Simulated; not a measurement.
## Geometry relaxation of W16F (part 1 of 3)

W16F (slab, 17 atoms in the cell), computed with DFT PBE+D3(BJ), scalar-relativistic, plane waves, PAW, no spin polarisation.

The structure derives from an entry of the Crystallography Open Database. The input holds or restrains some coordinates. Forces given for the steps count only the free coordinates. It belongs to a series of runs on one base structure; here: F put at a hollow W-W-W site. Figures and captions count atoms from 1; the log counts them from 0 in places.

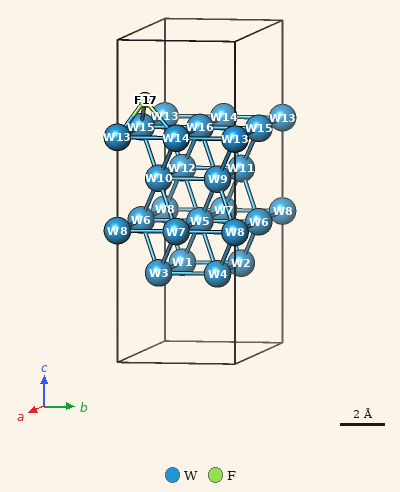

Figure 1. The input geometry (ball-and-stick view of the cell of the calculation, with the vacuum cut short, seen slightly off an axis; atoms are numbered from 1 in the order of the input). An atom can appear more than once, as a periodic image. Near neighbours in the periodic cell (some may lie outside the picture): W has 6 W at 2.69 to 2.74 Å; W has 8 W at 2.69 to 2.75 Å; W has 1 F at 2.20 to 2.38 Å and 6 W at 2.69 to 2.74 Å; F has 3 W at 2.20 to 2.38 Å.

Input file:
```yaml
crystal:
  lattice:
    - [5.4721979601, 0.0, 0.0]
    - [-1.8240659867, 5.1592377141, 0.0]
    - [0.0, 0.0, 25.7020463869]
  atoms:
    - { symbol: W, position: [0.25, 0.25, 0.3307129662] }
    - { symbol: W, position: [0.25, 0.75, 0.3307129662] }
    - { symbol: W, position: [0.75, 0.25, 0.3307129662] }
    - { symbol: W, position: [0.75, 0.75, 0.3307129662] }
    - { symbol: W, position: [0.5, 0.5, 0.4176327169] }
    - { symbol: W, position: [0.5, 0.0, 0.4176327169] }
    - { symbol: W, position: [0.0, 0.5, 0.4176327169] }
    - { symbol: W, position: [0.0, 0.0, 0.4176327169] }
    - { symbol: W, position: [0.75, 0.75, 0.5050219001] }
    - { symbol: W, position: [0.75, 0.25, 0.5050219001] }
    - { symbol: W, position: [0.25, 0.75, 0.5050219001] }
    - { symbol: W, position: [0.25, 0.25, 0.5050219001] }
    - { symbol: W, position: [0.0, 0.0, 0.5896399818] }
    - { symbol: W, position: [0.0, 0.5, 0.5896399818] }
    - { symbol: W, position: [0.5, 0.0, 0.5896399818] }
    - { symbol: W, position: [0.5, 0.5, 0.5896399818] }
    - { symbol: F, position: [0.8333333333, 0.1666666667, 0.6526699824] }
basis:
  ecutwfc: 420
kpoints:
  mp_grid: { grid: [6, 6, 1] }
hamiltonian:
  xc: pbe
  dispersion: d3bj
scf:
  occupations: { method: gaussian, width: 0.1 }
output:
  forces: true
  eigenvalues: true
  write_density: true
  write_potential: true
  elf: true
  volumetric_format: npy
relax:
  adjacent_minimum: "off"
  f_tol: 0.03
  max_steps: 70
  constraints: [{ sites: [0, 1, 2, 3, 4, 5, 6, 7] }]
efield:
  axis: 3
  dipole_correction: true
  ramp_width: 0.04
```

Machine: 2 threads of Intel Xeon @ 2.50GHz (Skylake/Cascade Lake), 32 GiB of memory available, shared host.

Run as:
```bash
dft run input.yaml --threads 2 --pin off --max-ram 5120MiB --backend cpu --events-out ev --progress --plain --runs-dir out
```

What the program printed:
```
Engine: dft, x86_64-unknown-linux-gnu
Pseudopotentials: kind: paw
Pseudopotential: W, paw, valence charge 14, recommended cutoff 420 eV (normal), W.paw
Pseudopotential: F, paw, valence charge 7, recommended cutoff 420 eV (normal), F.paw
Functional definition: PBE
  parameter kappa = 0.804
  parameter beta = 0.06672455060314922
  exchange = pbe_x(kappa = kappa, mu = beta*pi^2/3)
  correlation = pbe_c(beta = beta)
Crystal: 17 atoms, lattice volume = 725.630 Å³
Basis set: ecut = 420 eV, 14177 PW (Γ), exchange–correlation on 80×80×360 points (8 copies of the dense FFT grid, shifted against one another)
Bands: 139, of which v1, the nominal top of the filled ones, is band 116 counted from 1 (115 counted from 0)
Symmetry: 2 space group operations
Space group: Cm (ITA 8), of the structure as read, at distance tolerance 9.0e-5 Å
k-points: 13 of 36 (time reversal used)
Non-local potential: W, projectors of the file, l = 0: 3, l = 1: 2, l = 2: 2, l = 3: 1
Non-local potential: F, projectors of the file, l = 0: 2, l = 1: 2, l = 2: 1
PAW form: soft (Blöchl's): semilocal exchange-correlation on the pseudo side does not see the compensation charge
PAW one-centre angular grid: W, 590 points (default); XC on 64 Gauss nodes
PAW one-centre angular grid: F, 110 points (default); XC on 64 Gauss nodes
Initial density: superposition of atomic densities (neutral atoms: chi_scale 0, normalization atom), corrected by the library's trained network
Initial wavefunctions: pseudopotential atomic-orbital guess
Functional: x = pbe(κ = 0.804, μ = 0.2195149727645171), c = pbe(β = 0.06672455060314922)
SCF iter   1: F=—  HF=-166963.212501 eV  |F-HF|=—  |Δ(HF+E_count)|=         —  Δρ=8.76e-3  dr2=6.70e0  ethr=1.77e-3  p=0.002 e·Å  D=3.85e-4 V/Å  ΔV_dip=-0.01 eV  dr2_dipole=3.58e-1  V_vac-E_F(+/−)=5.04/5.05 eV  ⟨swp⟩=9.2  Hψ=9059  notcnv=0
efield: sawtooth ramp at fractional position 0.9717 (placed from the atoms, in the widest stretch of the axis that holds none; the zero of the levels goes with the place), width 0.0400; the density the first Hamiltonian is built on has a dipole p = 0.002 e·Å; the dipole correction subtracts the counter field D = 3.85e-4 V/Å, which shifts the + side's vacuum level by -0.01 eV against the − side's; the planar-averaged density in the ramp window peaks in size at 1.4e-5 e/Å³
preconditioner: auto → LDOS  [metal: Δε(μ)=0.013 eV  Ē_g=4.858 eV  σ=0.100 eV  W_gap=0.07  n_scr=126 (ndim 8)  ℏωp=13.9 eV  f_vac=0.574  D(μ)=12.19/eV (n_scr^D=76)  β→1.0]
SCF iter   2: F=—  HF=-166962.952389 eV  |F-HF|=—  |Δ(HF+E_count)|=   2.60e-1  Δρ=3.64e-3  dr2=5.78e-1  ethr=1.77e-3  p=-0.008 e·Å  D=-2.06e-3 V/Å  ΔV_dip=0.05 eV  dr2_dipole=4.82e-6  V_vac-E_F(+/−)=4.96/4.91 eV  ⟨swp⟩=2.3  Hψ=2191  notcnv=0  defer=170
SCF iter   3: F=—  HF=-166962.923446 eV  |F-HF|=—  |Δ(HF+E_count)|=   2.89e-2  Δρ=6.51e-4  dr2=1.72e-2  ethr=2.50e-4  p=-0.007 e·Å  D=-1.62e-3 V/Å  ΔV_dip=0.04 eV  dr2_dipole=1.62e-3  V_vac-E_F(+/−)=4.95/4.91 eV  ⟨swp⟩=2.1  Hψ=2176  notcnv=0  defer=183
SCF iter   4: F=—  HF=-166962.924014 eV  |F-HF|=—  |Δ(HF+E_count)|=   5.68e-4  Δρ=2.49e-4  dr2=1.44e-3  ethr=7.46e-6  p=-0.005 e·Å  D=-1.21e-3 V/Å  ΔV_dip=0.03 eV  dr2_dipole=4.66e-5  V_vac-E_F(+/−)=4.94/4.91 eV  ⟨swp⟩=2.4  Hψ=2535  notcnv=0  defer=172
SCF iter   5: F=—  HF=-166962.923918 eV  |F-HF|=—  |Δ(HF+E_count)|=   9.56e-5  Δρ=9.63e-5  dr2=1.01e-4  ethr=6.24e-7  p=-0.004 e·Å  D=-9.55e-4 V/Å  ΔV_dip=0.02 eV  dr2_dipole=2.16e-6  V_vac-E_F(+/−)=4.93/4.91 eV  ⟨swp⟩=3.4  Hψ=3097  notcnv=0  defer=172
SCF iter   6: F=-166962.923940 eV  HF=-166962.923949 eV  |F-HF|=9.70e-6  |Δ(HF+E_count)|=   3.10e-5  Δρ=3.65e-5  dr2=2.09e-5  ethr=9.74e-9  p=-0.003 e·Å  D=-7.16e-4 V/Å  ΔV_dip=0.02 eV  dr2_dipole=7.62e-8  V_vac-E_F(+/−)=4.93/4.91 eV  ⟨swp⟩=24.3  Hψ=21758  notcnv=0
SCF 1 converged in 6 iterations: F = -166962.923940 eV  dr2 = 2.09e-5
  greatest PAW one-centre occupation: 1.000 electrons in one spin orbital (limit 2), on the W atom at site 3 (counted from 0), in its partial waves of l = 0
relax step   1: F+E_penalty+E_count = -166962.92393968 eV  Δ(F+E_penalty+E_count) = +0.000e0 eV  max|allowed force component| = 6.225e-1 eV/Å  Δτ_max = 0.0000 Å  (6 SCF iters, dr2 threshold 2.25e-5 eV, accepted)
Initial density: handed on by an earlier stage of this run
Initial wavefunctions: those handed on with the density
iter 1 solved again at ethr=1.69e-4 eV; its pass at ethr=3.10e-3 eV (dr2=3.91e-1 eV) is discarded
SCF iter   1: F=—  HF=-166962.988594 eV  |F-HF|=—  |Δ(HF+E_count)|=         —  Δρ=7.46e-3  dr2=4.35e-1  ethr=1.69e-4  p=-0.003 e·Å  D=-7.15e-4 V/Å  ΔV_dip=0.02 eV  dr2_dipole=1.72e-2  V_vac-E_F(+/−)=4.95/4.93 eV  ⟨swp⟩=2.0  Hψ=6736  notcnv=0  defer=158
efield: sawtooth ramp at fractional position 0.9717 (handed on by an earlier solve), width 0.0400; the density the first Hamiltonian is built on has a dipole p = -0.003 e·Å; the dipole correction subtracts the counter field D = -7.15e-4 V/Å, which shifts the + side's vacuum level by +0.02 eV against the − side's; the planar-averaged density in the ramp window peaks in size at 2.1e-6 e/Å³
preconditioner: auto → LDOS  [metal: Δε(μ)=0.012 eV  Ē_g=4.860 eV  σ=0.100 eV  W_gap=0.07  n_scr=126 (ndim 8)  ℏωp=13.9 eV  f_vac=0.573  D(μ)=12.49/eV (n_scr^D=76)  β→1.0]
SCF iter   2: F=—  HF=-166962.960659 eV  |F-HF|=—  |Δ(HF+E_count)|=   2.79e-2  Δρ=3.48e-3  dr2=2.12e-1  ethr=1.69e-4  p=0.007 e·Å  D=1.64e-3 V/Å  ΔV_dip=-0.04 eV  dr2_dipole=3.69e-3  V_vac-E_F(+/−)=4.87/4.91 eV  ⟨swp⟩=2.8  Hψ=3172  notcnv=0  defer=158
SCF iter   3: F=—  HF=-166962.919379 eV  |F-HF|=—  |Δ(HF+E_count)|=   4.13e-2  Δρ=1.10e-3  dr2=2.18e-2  ethr=9.17e-5  p=0.004 e·Å  D=8.89e-4 V/Å  ΔV_dip=-0.02 eV  dr2_dipole=4.68e-4  V_vac-E_F(+/−)=4.89/4.92 eV  ⟨swp⟩=2.8  Hψ=3559  notcnv=0  defer=173
SCF iter   4: F=—  HF=-166962.914860 eV  |F-HF|=—  |Δ(HF+E_count)|=   4.52e-3  Δρ=2.59e-4  dr2=9.45e-4  ethr=9.44e-6  p=0.004 e·Å  D=9.03e-4 V/Å  ΔV_dip=-0.02 eV  dr2_dipole=1.65e-4  V_vac-E_F(+/−)=4.89/4.91 eV  ⟨swp⟩=3.0  Hψ=3517  notcnv=0  defer=173
SCF iter   5: F=—  HF=-166962.915063 eV  |F-HF|=—  |Δ(HF+E_count)|=   2.03e-4  Δρ=9.05e-5  dr2=1.23e-4  ethr=4.09e-7  p=0.003 e·Å  D=8.30e-4 V/Å  ΔV_dip=-0.02 eV  dr2_dipole=1.42e-5  V_vac-E_F(+/−)=4.89/4.91 eV  ⟨swp⟩=3.6  Hψ=3607  notcnv=0  defer=173
SCF iter   6: F=—  HF=-166962.915122 eV  |F-HF|=—  |Δ(HF+E_count)|=   5.95e-5  Δρ=3.89e-5  dr2=2.42e-5  ethr=5.32e-8  p=0.003 e·Å  D=7.67e-4 V/Å  ΔV_dip=-0.02 eV  dr2_dipole=4.64e-7  V_vac-E_F(+/−)=4.89/4.91 eV  ⟨swp⟩=2.2  Hψ=2744  notcnv=0  defer=173
SCF iter   7: F=-166962.915127 eV  HF=-166962.915125 eV  |F-HF|=1.77e-6  |Δ(HF+E_count)|=   2.81e-6  Δρ=1.22e-5  dr2=1.45e-6  ethr=1.05e-8  p=0.003 e·Å  D=7.34e-4 V/Å  ΔV_dip=-0.02 eV  dr2_dipole=4.12e-8  V_vac-E_F(+/−)=4.89/4.91 eV  ⟨swp⟩=26.8  Hψ=22011  notcnv=0
SCF 2 converged in 7 iterations: F = -166962.915127 eV  dr2 = 1.45e-6
relax step   2: F+E_penalty+E_count = -166962.91512701 eV  Δ(F+E_penalty+E_count) = +8.813e-3 eV  max|allowed force component| = 1.380e0 eV/Å  Δτ_max = 0.1914 Å  (7 SCF iters, dr2 threshold 2.42e-5 eV, rejected (line search))
SCF iter   1: F=—  HF=-166963.069051 eV  |F-HF|=—  |Δ(HF+E_count)|=         —  Δρ=4.02e-3  dr2=2.65e-1  ethr=6.19e-4  p=0.003 e·Å  D=7.33e-4 V/Å  ΔV_dip=-0.02 eV  dr2_dipole=7.76e-2  V_vac-E_F(+/−)=4.87/4.89 eV  ⟨swp⟩=4.7  Hψ=3657  notcnv=0  defer=140
efield: sawtooth ramp at fractional position 0.9717 (handed on by an earlier solve), width 0.0400; the density the first Hamiltonian is built on has a dipole p = 0.003 e·Å; the dipole correction subtracts the counter field D = 7.33e-4 V/Å, which shifts the + side's vacuum level by -0.02 eV against the − side's; the planar-averaged density in the ramp window peaks in size at 3.0e-6 e/Å³
preconditioner: auto → LDOS  [metal: Δε(μ)=0.020 eV  Ē_g=4.860 eV  σ=0.100 eV  W_gap=0.11  n_scr=126 (ndim 8)  ℏωp=13.9 eV  f_vac=0.573  D(μ)=13.35/eV (n_scr^D=76)  β→1.0]
SCF iter   2: F=—  HF=-166963.058867 eV  |F-HF|=—  |Δ(HF+E_count)|=   1.02e-2  Δρ=1.47e-3  dr2=6.84e-2  ethr=1.15e-4  p=0.012 e·Å  D=2.90e-3 V/Å  ΔV_dip=-0.07 eV  dr2_dipole=1.36e-2  V_vac-E_F(+/−)=4.84/4.92 eV  ⟨swp⟩=2.0  Hψ=2745  notcnv=0  defer=151
SCF iter   3: F=—  HF=-166963.053140 eV  |F-HF|=—  |Δ(HF+E_count)|=   5.73e-3  Δρ=6.17e-4  dr2=8.87e-3  ethr=2.96e-5  p=0.010 e·Å  D=2.57e-3 V/Å  ΔV_dip=-0.07 eV  dr2_dipole=9.43e-4  V_vac-E_F(+/−)=4.85/4.91 eV  ⟨swp⟩=3.4  Hψ=3274  notcnv=0  defer=151
SCF iter   4: F=—  HF=-166963.051561 eV  |F-HF|=—  |Δ(HF+E_count)|=   1.58e-3  Δρ=1.88e-4  dr2=1.02e-3  ethr=3.84e-6  p=0.010 e·Å  D=2.39e-3 V/Å  ΔV_dip=-0.06 eV  dr2_dipole=3.34e-4  V_vac-E_F(+/−)=4.85/4.91 eV  ⟨swp⟩=2.5  Hψ=2915  notcnv=0  defer=151
SCF iter   5: F=—  HF=-166963.051667 eV  |F-HF|=—  |Δ(HF+E_count)|=   1.06e-4  Δρ=8.33e-5  dr2=1.10e-4  ethr=4.43e-7  p=0.010 e·Å  D=2.38e-3 V/Å  ΔV_dip=-0.06 eV  dr2_dipole=3.96e-6  V_vac-E_F(+/−)=4.85/4.91 eV  ⟨swp⟩=2.2  Hψ=2295  notcnv=0  defer=151
SCF iter   6: F=—  HF=-166963.051661 eV  |F-HF|=—  |Δ(HF+E_count)|=   5.73e-6  Δρ=2.23e-5  dr2=1.08e-5  ethr=4.77e-8  p=0.010 e·Å  D=2.38e-3 V/Å  ΔV_dip=-0.06 eV  dr2_dipole=1.92e-6  V_vac-E_F(+/−)=4.85/4.91 eV  ⟨swp⟩=3.0  Hψ=3225  notcnv=0  defer=151
SCF iter   7: F=—  HF=-166963.051815 eV  |F-HF|=—  |Δ(HF+E_count)|=   1.54e-4  Δρ=9.56e-6  dr2=1.72e-6  ethr=4.67e-9  p=0.010 e·Å  D=2.39e-3 V/Å  ΔV_dip=-0.06 eV  dr2_dipole=4.40e-7  V_vac-E_F(+/−)=4.85/4.91 eV  ⟨swp⟩=2.3  Hψ=2940  notcnv=0  defer=145
SCF iter   8: F=—  HF=-166963.051816 eV  |F-HF|=—  |Δ(HF+E_count)|=   1.24e-6  Δρ=3.69e-6  dr2=2.42e-7  ethr=7.43e-10  p=0.010 e·Å  D=2.41e-3 V/Å  ΔV_dip=-0.06 eV  dr2_dipole=1.73e-9  V_vac-E_F(+/−)=4.85/4.91 eV  ⟨swp⟩=3.0  Hψ=3224  notcnv=0  defer=145
SCF iter   9: F=-166963.051816 eV  HF=-166963.051816 eV  |F-HF|=1.48e-8  |Δ(HF+E_count)|=   6.53e-8  Δρ=1.33e-6  dr2=3.71e-8  ethr=4.33e-11  p=0.010 e·Å  D=2.42e-3 V/Å  ΔV_dip=-0.06 eV  dr2_dipole=5.44e-9  V_vac-E_F(+/−)=4.85/4.91 eV  ⟨swp⟩=22.8  Hψ=17038  notcnv=0
SCF 3 converged in 9 iterations: F = -166963.051816 eV  dr2 = 3.71e-8
relax step   3: F+E_penalty+E_count = -166963.05181636 eV  Δ(F+E_penalty+E_count) = -1.279e-1 eV  max|allowed force component| = 1.374e-1 eV/Å  Δτ_max = 0.0928 Å  (9 SCF iters, accepted)
SCF iter   1: F=—  HF=-166963.057786 eV  |F-HF|=—  |Δ(HF+E_count)|=         —  Δρ=1.11e-3  dr2=7.07e-3  ethr=8.84e-5  p=0.010 e·Å  D=2.42e-3 V/Å  ΔV_dip=-0.06 eV  dr2_dipole=6.75e-5  V_vac-E_F(+/−)=4.85/4.91 eV  ⟨swp⟩=2.0  Hψ=2962  notcnv=0  defer=129
efield: sawtooth ramp at fractional position 0.9717 (handed on by an earlier solve), width 0.0400; the density the first Hamiltonian is built on has a dipole p = 0.010 e·Å; the dipole correction subtracts the counter field D = 2.42e-3 V/Å, which shifts the + side's vacuum level by -0.06 eV against the − side's; the planar-averaged density in the ramp window peaks in size at 3.0e-6 e/Å³
preconditioner: auto → LDOS  [metal: Δε(μ)=0.028 eV  Ē_g=4.866 eV  σ=0.100 eV  W_gap=0.16  n_scr=126 (ndim 8)  ℏωp=13.9 eV  f_vac=0.573  D(μ)=13.19/eV (n_scr^D=76)  β→1.0]
SCF iter   2: F=—  HF=-166963.056727 eV  |F-HF|=—  |Δ(HF+E_count)|=   1.06e-3  Δρ=4.56e-4  dr2=2.93e-3  ethr=3.06e-6  p=0.015 e·Å  D=3.71e-3 V/Å  ΔV_dip=-0.10 eV  dr2_dipole=3.20e-5  V_vac-E_F(+/−)=4.82/4.91 eV  ⟨swp⟩=3.0  Hψ=3465  notcnv=0  defer=129
SCF iter   3: F=—  HF=-166963.056186 eV  |F-HF|=—  |Δ(HF+E_count)|=   5.41e-4  Δρ=1.29e-4  dr2=2.77e-4  ethr=1.27e-6  p=0.013 e·Å  D=3.30e-3 V/Å  ΔV_dip=-0.08 eV  dr2_dipole=1.52e-7  V_vac-E_F(+/−)=4.83/4.91 eV  ⟨swp⟩=2.2  Hψ=2921  notcnv=0  defer=129
SCF iter   4: F=—  HF=-166963.056268 eV  |F-HF|=—  |Δ(HF+E_count)|=   8.25e-5  Δρ=2.77e-5  dr2=8.17e-6  ethr=1.20e-7  p=0.013 e·Å  D=3.35e-3 V/Å  ΔV_dip=-0.09 eV  dr2_dipole=2.99e-8  V_vac-E_F(+/−)=4.82/4.91 eV  ⟨swp⟩=3.0  Hψ=3482  notcnv=0  defer=129
SCF iter   5: F=-166963.056272 eV  HF=-166963.056272 eV  |F-HF|=8.62e-7  |Δ(HF+E_count)|=   3.23e-6  Δρ=9.75e-6  dr2=9.16e-7  ethr=5.11e-10  p=0.014 e·Å  D=3.37e-3 V/Å  ΔV_dip=-0.09 eV  dr2_dipole=1.11e-10  V_vac-E_F(+/−)=4.82/4.91 eV  ⟨swp⟩=23.4  Hψ=20169  notcnv=0
SCF 4 converged in 5 iterations: F = -166963.056272 eV  dr2 = 9.16e-7
  Residual-converged pass: ⟨swp⟩=1.1  Hψ=1860  notcnv=0  max |occ|·‖R‖ = 7.0e-9 eV (tolerance 1.0e-8 eV)  dr2=9.16e-7  dr2_onsite=8.07e-9  max |Δocc| = 5.7e-11
relax step   4: F+E_penalty+E_count = -166963.05627247 eV  Δ(F+E_penalty+E_count) = -4.456e-3 eV  max|allowed force component| = 7.154e-2 eV/Å  Δτ_max = 0.0382 Å  (5 SCF iters, dr2 threshold 1.18e-6 eV, accepted)
```

Run time: the PBE+D3(BJ) relaxation behind this (17 atoms in its input) took 7.5 min of wall time on 2 threads of Intel Xeon Platinum 8259CL (Skylake/Cascade Lake). The machine was shared, and the program was a development build.
